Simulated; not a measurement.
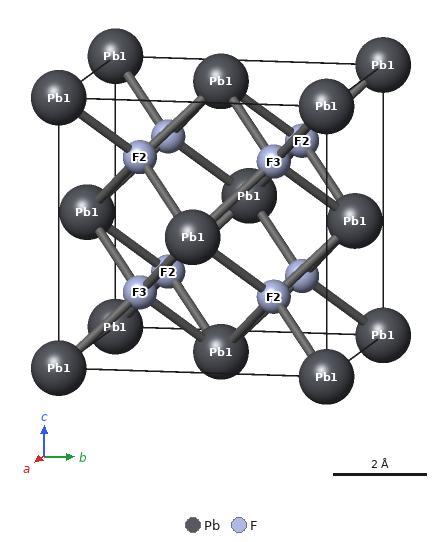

Fig. 1: The structure (ball-and-stick view of the cell 4 times as large as that of the calculation, set on its symmetry axes, seen slightly off an axis; atoms are numbered from 1 in the order of the input). An atom can appear more than once, as a periodic image. Near neighbours in the periodic cell (some may lie outside the picture): Pb has 8 F at 2.55 Å; F has 4 Pb at 2.55 Å.

## Elastic-constant calculation, with input and output: PbF$_{2}$

The run: elastic-constant calculation of PbF$_{2}$ (Fm-3m, 3 atoms in the cell). Method and program: DFT, PBEsol, PAW with the program's default frozen-core files, scalar-relativistic; elastic constants from stresses of strained cells, no spin polarisation.

The structure derives from an entry of the Crystallography Open Database. It belongs to a series of runs on one base structure; here: ions clamped, PAW files. Figures and captions count atoms from 1; the log counts them from 0 in places.

Input
```yaml
crystal:
  lattice:
    - [0.0, 2.94934848901, 2.94934848901]
    - [2.94934848901, 0.0, 2.94934848901]
    - [2.94934848901, 2.94934848901, 0.0]
  atoms:
    - { symbol: Pb, position: [0.0, 0.0, 0.0] }
    - { symbol: F, position: [0.25, 0.25, 0.25] }
    - { symbol: F, position: [0.75, 0.75, 0.75] }
kpoints:
  mp_grid: { grid: [6, 6, 6] }
scf:
  occupations: { method: fixed }
hamiltonian:
  xc: pbesol
  pseudopotentials: { kind: paw }
elastic:
  mode: clamped_ion
  stencil: two_point
  amplitude: 0.005
```

Run on 2 threads of Arm Neoverse V1, 24 GiB of memory available, shared host.

Launched with:
```bash
dft run input.yaml --threads 2 --pin off --max-ram 5120MiB --backend cpu --events-out ev --progress --plain --runs-dir out
```

The program's output
```
Engine: dft, aarch64-unknown-linux-gnu
Pseudopotentials: kind: paw
Pseudopotential: Pb, paw, valence charge 14, recommended cutoff 420 eV (normal), Pb.paw
Pseudopotential: F, paw, valence charge 7, recommended cutoff 420 eV (normal), F.paw
Functional definition: PBEsol
  exchange = pbesol_x
  correlation = pbesol_c
Crystal: 3 atoms, lattice volume = 51.311 Å³
Basis set: ecut = 420 eV, 965 PW (Γ)
Bands: 18, of which v1, the nominal top of the filled ones, is band 14 counted from 1 (13 counted from 0)
Symmetry: 48 space group operations
Space group: Fm-3m (ITA 225), of the structure as read, at distance tolerance 3.7e-5 Å
k-points: 16 of 216
Non-local potential: Pb, projectors of the file, l = 0: 2, l = 1: 2, l = 2: 2, l = 3: 2
Non-local potential: F, projectors of the file, l = 0: 2, l = 1: 2, l = 2: 1
PAW form: soft (Blöchl's): semilocal exchange-correlation on the pseudo side does not see the compensation charge
PAW frozen core: Pb, regenerated for the run's functional, and the local potential with it (the file was generated under x = pbe(κ = 0.804, μ = 0.2195149727645171), c = pbe(β = 0.06672455060314922))
PAW frozen core: F, regenerated for the run's functional, and the local potential with it (the file was generated under x = pbe(κ = 0.804, μ = 0.2195149727645171), c = pbe(β = 0.06672455060314922))
PAW one-centre angular grid: Pb, 590 points (default); XC on 64 Gauss nodes
PAW one-centre angular grid: F, 110 points (default); XC on 64 Gauss nodes
Initial density: superposition of atomic densities (neutral atoms: chi_scale 0, normalization atom), corrected by the library's trained network
Initial wavefunctions: pseudopotential atomic-orbital guess
Functional: x = pbesol(κ = 0.804, μ = 0.12345679012345678), c = pbesol(β = 0.046)
SCF iter   1: F=—  HF=-13357.258358 eV  |F-HF|=—  |Δ(HF+E_count)|=         —  Δρ=1.47e-2  dr2=7.54e-2  ethr=1.77e-3  ⟨swp⟩=4.9  Hψ=1238  notcnv=0  defer=25
preconditioner: auto → none  [insulator: Δε(μ)=4.175 eV  Ē_g=17.022 eV  n_scr=14 (ndim 8)  ℏωp=27.4 eV  f_vac=0.131  ε∞_Penn≈3.6]
SCF iter   2: F=—  HF=-13357.246133 eV  |F-HF|=—  |Δ(HF+E_count)|=   1.22e-2  Δρ=9.82e-3  dr2=3.12e-2  ethr=2.69e-4  ⟨swp⟩=2.4  Hψ=688  notcnv=0  defer=24
SCF iter   3: F=—  HF=-13357.237329 eV  |F-HF|=—  |Δ(HF+E_count)|=   8.80e-3  Δρ=5.64e-4  dr2=1.07e-4  ethr=1.11e-4  ⟨swp⟩=2.1  Hψ=488  notcnv=0  defer=25
SCF iter   4: F=—  HF=-13357.237357 eV  |F-HF|=—  |Δ(HF+E_count)|=   2.78e-5  Δρ=1.59e-4  dr2=6.11e-6  ethr=3.83e-7  ⟨swp⟩=2.0  Hψ=555  notcnv=0  defer=25
SCF iter   5: F=—  HF=-13357.237360 eV  |F-HF|=—  |Δ(HF+E_count)|=   2.81e-6  Δρ=6.00e-5  dr2=2.08e-6  ethr=2.18e-8  ⟨swp⟩=2.0  Hψ=480  notcnv=0  defer=22
SCF iter   6: F=—  HF=-13357.237359 eV  |F-HF|=—  |Δ(HF+E_count)|=   8.44e-7  Δρ=1.31e-5  dr2=9.34e-8  ethr=7.42e-9  ⟨swp⟩=2.0  Hψ=462  notcnv=0  defer=9
SCF iter   7: F=—  HF=-13357.237359 eV  |F-HF|=—  |Δ(HF+E_count)|=   3.30e-8  Δρ=1.56e-6  dr2=1.23e-9  ethr=3.33e-10  ⟨swp⟩=2.0  Hψ=471  notcnv=0  defer=8
SCF iter   8: F=—  HF=-13357.237359 eV  |F-HF|=—  |Δ(HF+E_count)|=  2.11e-10  Δρ=9.07e-8  dr2=5.31e-12  ethr=4.39e-12  ⟨swp⟩=2.0  Hψ=476  notcnv=0  defer=8
SCF iter   9: F=-13357.237359 eV  HF=-13357.237359 eV  |F-HF|=3.64e-12  |Δ(HF+E_count)|=  7.28e-12  Δρ=1.39e-8  dr2=4.94e-14  ethr=1.00e-12  ⟨swp⟩=5.4  Hψ=1621  notcnv=0
SCF 1 converged in 9 iterations: F = -13357.237359 eV  dr2 = 4.94e-14
  greatest PAW one-centre occupation: 0.984 electrons in one spin orbital (limit 2), on the Pb atom at site 0 (counted from 0), in its partial waves of l = 2
Crystal: 3 atoms, lattice volume = 51.054 Å³
Symmetry: 16 space group operations
k-points: 30 of 216
Initial density: handed on by an earlier stage of this run
Initial wavefunctions: those handed on with the density
iter 1 solved again at ethr=5.44e-7 eV; its pass at ethr=3.10e-3 eV (dr2=1.52e-4 eV) is discarded
SCF iter   1: F=—  HF=-13357.236917 eV  |F-HF|=—  |Δ(HF+E_count)|=         —  Δρ=3.90e-4  dr2=9.61e-5  ethr=5.44e-7  ⟨swp⟩=2.2  Hψ=2786  notcnv=0  defer=52
preconditioner: auto → none  [insulator: Δε(μ)=4.307 eV  Ē_g=17.143 eV  n_scr=14 (ndim 8)  ℏωp=27.5 eV  f_vac=0.131  ε∞_Penn≈3.6]
SCF iter   2: F=—  HF=-13357.236896 eV  |F-HF|=—  |Δ(HF+E_count)|=   2.05e-5  Δρ=3.36e-4  dr2=3.08e-5  ethr=3.43e-7  ⟨swp⟩=2.0  Hψ=889  notcnv=0  defer=48
SCF iter   3: F=—  HF=-13357.236892 eV  |F-HF|=—  |Δ(HF+E_count)|=   4.25e-6  Δρ=1.12e-4  dr2=5.03e-6  ethr=1.10e-7  ⟨swp⟩=2.0  Hψ=960  notcnv=0  defer=24
SCF iter   4: F=—  HF=-13357.236894 eV  |F-HF|=—  |Δ(HF+E_count)|=   2.15e-6  Δρ=4.05e-5  dr2=8.39e-7  ethr=1.80e-8  ⟨swp⟩=1.5  Hψ=636  notcnv=0  defer=7
SCF iter   5: F=—  HF=-13357.236891 eV  |F-HF|=—  |Δ(HF+E_count)|=   3.01e-6  Δρ=9.95e-6  dr2=4.36e-8  ethr=3.00e-9  ⟨swp⟩=2.3  Hψ=806  notcnv=0  defer=2
SCF iter   6: F=—  HF=-13357.236891 eV  |F-HF|=—  |Δ(HF+E_count)|=   3.32e-8  Δρ=1.11e-6  dr2=5.60e-10  ethr=1.56e-10  ⟨swp⟩=2.0  Hψ=823  notcnv=0  defer=3
SCF iter   7: F=—  HF=-13357.236891 eV  |F-HF|=—  |Δ(HF+E_count)|=  7.29e-10  Δρ=1.15e-7  dr2=4.89e-12  ethr=2.00e-12  ⟨swp⟩=2.0  Hψ=889  notcnv=0  defer=3
SCF iter   8: F=-13357.236891 eV  HF=-13357.236891 eV  |F-HF|=1.82e-12  |Δ(HF+E_count)|=  3.64e-12  Δρ=1.13e-8  dr2=6.63e-14  ethr=1.00e-12  ⟨swp⟩=3.2  Hψ=2389  notcnv=0
SCF 2 converged in 8 iterations: F = -13357.236891 eV  dr2 = 6.63e-14
Crystal: 3 atoms, lattice volume = 51.567 Å³
iter 1 solved again at ethr=1.09e-10 eV; its pass at ethr=3.10e-3 eV (dr2=3.05e-8 eV) is discarded
SCF iter   1: F=—  HF=-13357.236828 eV  |F-HF|=—  |Δ(HF+E_count)|=         —  Δρ=2.94e-5  dr2=2.20e-8  ethr=1.09e-10  ⟨swp⟩=3.6  Hψ=3066  notcnv=0  defer=34
preconditioner: auto → none  [insulator: Δε(μ)=4.322 eV  Ē_g=17.088 eV  n_scr=14 (ndim 8)  ℏωp=27.4 eV  f_vac=0.131  ε∞_Penn≈3.6]
SCF iter   2: F=—  HF=-13357.236838 eV  |F-HF|=—  |Δ(HF+E_count)|=   1.04e-5  Δρ=1.47e-5  dr2=5.85e-9  ethr=7.87e-11  ⟨swp⟩=2.7  Hψ=750  notcnv=0  defer=34
SCF iter   3: F=—  HF=-13357.236842 eV  |F-HF|=—  |Δ(HF+E_count)|=   3.41e-6  Δρ=4.38e-6  dr2=5.35e-9  ethr=2.09e-11  ⟨swp⟩=2.0  Hψ=960  notcnv=0  defer=34
SCF iter   4: F=—  HF=-13357.236842 eV  |F-HF|=—  |Δ(HF+E_count)|=   5.58e-8  Δρ=3.48e-7  dr2=1.34e-11  ethr=1.91e-11  ⟨swp⟩=2.0  Hψ=824  notcnv=0  defer=34
SCF iter   5: F=—  HF=-13357.236842 eV  |F-HF|=—  |Δ(HF+E_count)|=  8.44e-10  Δρ=5.18e-8  dr2=7.42e-13  ethr=4.80e-14 (applied; sched 1.00e-12)  ⟨swp⟩=2.0  Hψ=953  notcnv=0  defer=34
SCF iter   6: F=-13357.236842 eV  HF=-13357.236842 eV  |F-HF|=7.28e-12  |Δ(HF+E_count)|=    0.00e0  Δρ=1.55e-8  dr2=2.48e-14  ethr=1.00e-12  ⟨swp⟩=4.0  Hψ=1915  notcnv=0
SCF 3 converged in 6 iterations: F = -13357.236842 eV  dr2 = 2.48e-14
Crystal: 3 atoms, lattice volume = 51.310 Å³
Symmetry: 8 space group operations
k-points: 46 of 216
iter 1 solved again at ethr=4.49e-8 eV; its pass at ethr=3.10e-3 eV (dr2=1.26e-5 eV) is discarded
SCF iter   1: F=—  HF=-13357.237204 eV  |F-HF|=—  |Δ(HF+E_count)|=         —  Δρ=2.06e-4  dr2=1.36e-5  ethr=4.49e-8  ⟨swp⟩=3.0  Hψ=4735  notcnv=0  defer=83
preconditioner: auto → none  [insulator: Δε(μ)=4.326 eV  Ē_g=17.116 eV  n_scr=14 (ndim 8)  ℏωp=27.4 eV  f_vac=0.131  ε∞_Penn≈3.6]
SCF iter   2: F=—  HF=-13357.237204 eV  |F-HF|=—  |Δ(HF+E_count)|=   3.14e-7  Δρ=9.50e-5  dr2=2.57e-6  ethr=4.49e-8  ⟨swp⟩=2.0  Hψ=1088  notcnv=0  defer=44
SCF iter   3: F=—  HF=-13357.237205 eV  |F-HF|=—  |Δ(HF+E_count)|=   4.36e-7  Δρ=8.71e-6  dr2=2.23e-8  ethr=9.17e-9  ⟨swp⟩=2.8  Hψ=1406  notcnv=0  defer=16
SCF iter   4: F=—  HF=-13357.237205 eV  |F-HF|=—  |Δ(HF+E_count)|=   2.47e-8  Δρ=1.89e-6  dr2=1.18e-9  ethr=7.96e-11  ⟨swp⟩=2.0  Hψ=1170  notcnv=0  defer=16
SCF iter   5: F=—  HF=-13357.237205 eV  |F-HF|=—  |Δ(HF+E_count)|=  9.93e-10  Δρ=2.26e-6  dr2=1.73e-9  ethr=4.22e-12  ⟨swp⟩=2.0  Hψ=1472  notcnv=0  defer=16
SCF iter   6: F=—  HF=-13357.237205 eV  |F-HF|=—  |Δ(HF+E_count)|=  4.58e-10  Δρ=1.72e-7  dr2=7.53e-12  ethr=4.22e-12  ⟨swp⟩=2.0  Hψ=1472  notcnv=0  defer=16
SCF iter   7: F=—  HF=-13357.237205 eV  |F-HF|=—  |Δ(HF+E_count)|=  7.28e-12  Δρ=1.91e-8  dr2=1.50e-13  ethr=2.69e-14 (applied; sched 1.00e-12)  ⟨swp⟩=2.0  Hψ=1366  notcnv=0  defer=16
SCF iter   8: F=-13357.237205 eV  HF=-13357.237205 eV  |F-HF|=5.46e-12  |Δ(HF+E_count)|=  1.82e-12  Δρ=3.79e-9  dr2=2.65e-15  ethr=1.00e-12  ⟨swp⟩=4.0  Hψ=2719  notcnv=0
SCF 4 converged in 8 iterations: F = -13357.237205 eV  dr2 = 2.65e-15
iter 1 solved again at ethr=2.48e-11 eV; its pass at ethr=3.10e-3 eV (dr2=6.95e-9 eV) is discarded
SCF iter   1: F=—  HF=-13357.237200 eV  |F-HF|=—  |Δ(HF+E_count)|=         —  Δρ=1.83e-5  dr2=6.52e-9  ethr=2.48e-11  ⟨swp⟩=3.3  Hψ=4578  notcnv=0  defer=47
SCF iter   2: F=—  HF=-13357.237204 eV  |F-HF|=—  |Δ(HF+E_count)|=   4.18e-6  Δρ=9.16e-6  dr2=1.62e-9  ethr=2.33e-11  ⟨swp⟩=2.1  Hψ=1117  notcnv=0  defer=47
SCF iter   3: F=—  HF=-13357.237205 eV  |F-HF|=—  |Δ(HF+E_count)|=   1.40e-6  Δρ=1.01e-6  dr2=3.02e-10  ethr=5.78e-12  ⟨swp⟩=2.0  Hψ=1472  notcnv=0  defer=47
SCF iter   4: F=—  HF=-13357.237205 eV  |F-HF|=—  |Δ(HF+E_count)|=  6.28e-10  Δρ=1.37e-7  dr2=5.17e-12  ethr=1.08e-12  ⟨swp⟩=2.2  Hψ=1454  notcnv=0  defer=47
SCF iter   5: F=—  HF=-13357.237205 eV  |F-HF|=—  |Δ(HF+E_count)|=  1.27e-11  Δρ=5.14e-8  dr2=3.14e-13  ethr=1.85e-14 (applied; sched 1.00e-12)  ⟨swp⟩=2.0  Hψ=1252  notcnv=0  defer=47
SCF iter   6: F=-13357.237205 eV  HF=-13357.237205 eV  |F-HF|=1.46e-11  |Δ(HF+E_count)|=  1.09e-11  Δρ=3.80e-9  dr2=2.87e-15  ethr=1.00e-12  ⟨swp⟩=4.0  Hψ=2629  notcnv=0
SCF 5 converged in 6 iterations: F = -13357.237205 eV  dr2 = 2.87e-15
SCF converged after 9 iterations
Free energy (F): -13357.237359 eV
Harris-Foulkes:  -13357.237359 eV  (|F-HF|=3.64e-12)
Internal energy: -13357.237359 eV  (E = F + TS)
E sigma→0 (E₀):  -13357.237359 eV
Fermi energy:    5.078594 eV
--- Per-component energies (eV) ---
  E_band       = -121.611626
  E_kinetic    = 697.400398
  E_local      = -2236.225354  (includes V_loc(G=0)·N_el)
  E_nonlocal   = 499.834181
  E_hartree    = 856.225981
  E_xc         = -377.250173
  E_vxc        = -336.411982  (∫ρ·V_xc dr)
  E_paw        = -10638.045352  (= ΣΔE_a)
  E_vpaw       = -458.664865  (= ΣTr[D̂ρ^β])
  E_aug_tail   = 0.004044  (compensation charges beyond the density's cutoff)
  E_ewald      = -2159.328085
  E_core_change = 0.147002  (= ΣΔE_core)
  E_smearing   = -0.000000  (= −TS)
  E_closure    = -0.000000  (closes the sum)
  Σ components = -13357.237359   (vs F -13357.237359, Δ=0.00e0)
--- Forces (eV/Å), atoms counted from 1 ---
  atom   1  Pb    -0.00000000     0.00000000     0.00000000
  atom   2  F     -0.00000000     0.00000000    -0.00000000
  atom   3  F      0.00000000    -0.00000000     0.00000000
  max |Σ_I F_I| component: 4.63e-18 eV/Å
--- Stress (GPa, compression-positive) ---
       -0.008448       0.000000      -0.000000
        0.000000      -0.008448       0.000000
        0.000000       0.000000      -0.008448
  P = ⅓ Tr σ = -0.0084 GPa (-0.084 kbar)
--- Band table (eV; the first three rows and the last of 16) ---
  k-point 0: bands = ["-16.0025", "-15.3376", "-9.2946", "-9.2946", "-9.2946", "-9.2226", "-9.2226", "0.4046", "2.5214", "2.5214", "2.5214", "3.0248", "3.0248", "3.0248", "11.7915", "11.7915", "11.7915", "15.6495"]
  k-point 1: bands = ["-15.9467", "-15.3883", "-9.2834", "-9.2834", "-9.2346", "-9.2219", "-9.2219", "-0.0503", "2.3222", "2.4627", "2.4627", "2.9827", "2.9827", "3.7052", "10.9782", "12.0203", "12.0203", "17.0772"]
  k-point 2: bands = ["-15.8135", "-15.5069", "-9.2727", "-9.2727", "-9.2085", "-9.2085", "-9.1197", "-0.6935", "2.0611", "2.3494", "2.3494", "2.8990", "2.8990", "4.6573", "10.2244", "12.4898", "12.4898", "18.2222"]
  k-point 15: bands = ["-15.6733", "-15.6167", "-9.2513", "-9.2069", "-9.1976", "-9.1606", "-9.0815", "-1.4471", "1.2552", "1.8190", "2.8321", "3.4072", "3.5225", "5.0655", "10.2672", "11.9635", "12.6039", "14.8119"]
--- Elastic constants: 2 strain directions × 2 members + reference (group order 48) ---
  dense FFT box of the reference and of every strained cell: 30×30×30
  strains applied: 11, 23; error gains: componentwise 1.00 (the most a stress slope's error grows in a printed constant), spectral 1.73 (1 for all six strains in a standard setting)
  C = ∂σ_k/∂η_j (tension-positive GPa; Voigt order 11 22 33 23 13 12):
       112.361     58.362     58.362     -0.000     -0.000      0.000
        58.362    112.361     58.362      0.000     -0.000     -0.000
        58.362     58.362    112.361     -0.000      0.000      0.000
        -0.000      0.000      0.000     33.073      0.000      0.000
        -0.000     -0.000      0.000     -0.000     33.073      0.000
         0.000     -0.000      0.000     -0.000     -0.000     33.073
  reference stress σ⁰ (GPa):      0.008      0.008      0.008     -0.000      0.000     -0.000
  C* (energy form; C + prestress term) asymmetry max|C*_kj − C*_jk| = 2.132e-14 GPa — a small one proves nothing (zero by symmetry where the batch's group is 432, −43m or m−3m); a large one is finite-difference/SCF noise where every solve meets its electron count
  moduli (Voigt/Reuss/Hill, GPa): K = 76.36/76.36/76.36   G = 30.64/30.34/30.49   E = 80.73   ν = 0.324
  mechanically stable: yes (min eigenvalue of sym C = 33.07 GPa)
  strain η (Voigt 11):  stress-route row diagonal C_11 = 112.36 GPa, energy-path curvature d²(F+E_count+ΔE)/dδ²/Ω₀ = 112.61 GPa
         δ    σ_11 (GPa)             F (eV)   n_scf  n_hpsi   n_pw
    -5.000e-3      -0.5573      -13357.2368913       8   10718   1018
     5.000e-3       0.5663      -13357.2368419       6    9006   1019
  strain η (Voigt 23):  stress-route row diagonal C_44 = 33.07 GPa, energy-path curvature d²(F+E_count+ΔE)/dδ²/Ω₀ = 33.57 GPa
         δ    σ_23 (GPa)             F (eV)   n_scf  n_hpsi   n_pw
    -5.000e-3      -0.1656      -13357.2372046       8   16256   1018
     5.000e-3       0.1651      -13357.2372055       6   13330   1018
```

File elastic.tsv
```
# convention: tension-positive GPa; Voigt order 11 22 33 23 13 12; engineering shear strains; stresses and constants hold the Pulay correction, whose part of sigma0, of c and of each member's stress the lines and columns named pulay_correction_..._gpa give (of
# sigma0_gpa = 8.4477418229e-3 8.4477418229e-3 8.4477418229e-3 -5.2112501619e-17 5.7902779576e-18 -2.6056250809e-17
# pulay_correction_sigma0_gpa = -5.0518636005e-1 -5.0518636005e-1 -5.0518636005e-1 -9.0473093088e-20 5.4283855853e-19 1.1761502101e-18
# c_energy_asymmetry_gpa = 2.1316282073e-14
# group_order = 48
# error_gain_componentwise = 1.0000000000e0	error_gain_spectral = 1.7320508076e0
# k_voigt_gpa = 7.6361304640e1	k_reuss_gpa = 7.6361304640e1	k_hill_gpa = 7.6361304640e1
# g_voigt_gpa = 3.0643628296e1	g_reuss_gpa = 3.0342785194e1	g_hill_gpa = 3.0493206745e1
# youngs_gpa = 8.0733268762e1	poisson = 3.2379105678e-1
# min_eigenvalue_gpa = 3.3073097333e1	stable = true
# k	c_k1_gpa	c_k2_gpa	c_k3_gpa	c_k4_gpa	c_k5_gpa	c_k6_gpa	c_energy_k1_gpa	c_energy_k2_gpa	c_energy_k3_gpa	c_energy_k4_gpa	c_energy_k5_gpa	c_energy_k6_gpa	pulay_correction_c_k1_gpa	pulay_correction_c_k2_gpa	pulay_correction_c_k3_gpa	pulay_correction_c_k4_gpa	pu
```

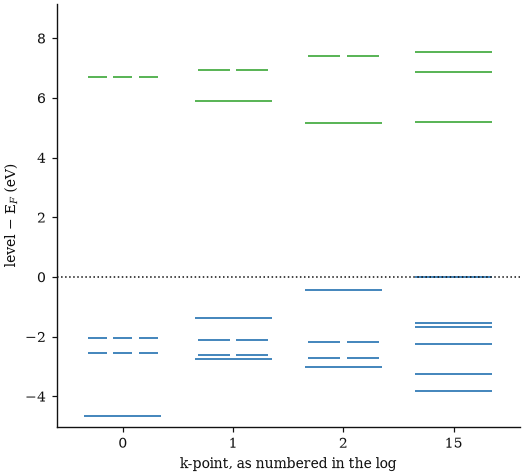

Fig. 2: Kohn–Sham levels near the Fermi level (dotted) at the few k-points that the log prints; levels within 0.02 eV of each other stand side by side. Among these points the highest filled and lowest empty levels are 5.16 eV apart; the gap on the full mesh, 4.33 eV, has an edge at a point that isn't printed.

Results in brief

- outcome: converged
- space group (tolerance 0.01 Å): Fm-3m (225)
- electrons treated: 28
- free energy: −13357.2374 eV
- Fermi energy: 5.079 eV
- gap on the k-point mesh: 4.33 eV
- pressure: −0.01 GPa
- largest force (length of the vector): under 0.001 eV/Å
- wall time: 4.6 s (CPU time 8.7 s)
- peak memory: 0.34 GiB

Remarks

Spin–orbit coupling is left out, which matters for Pb.
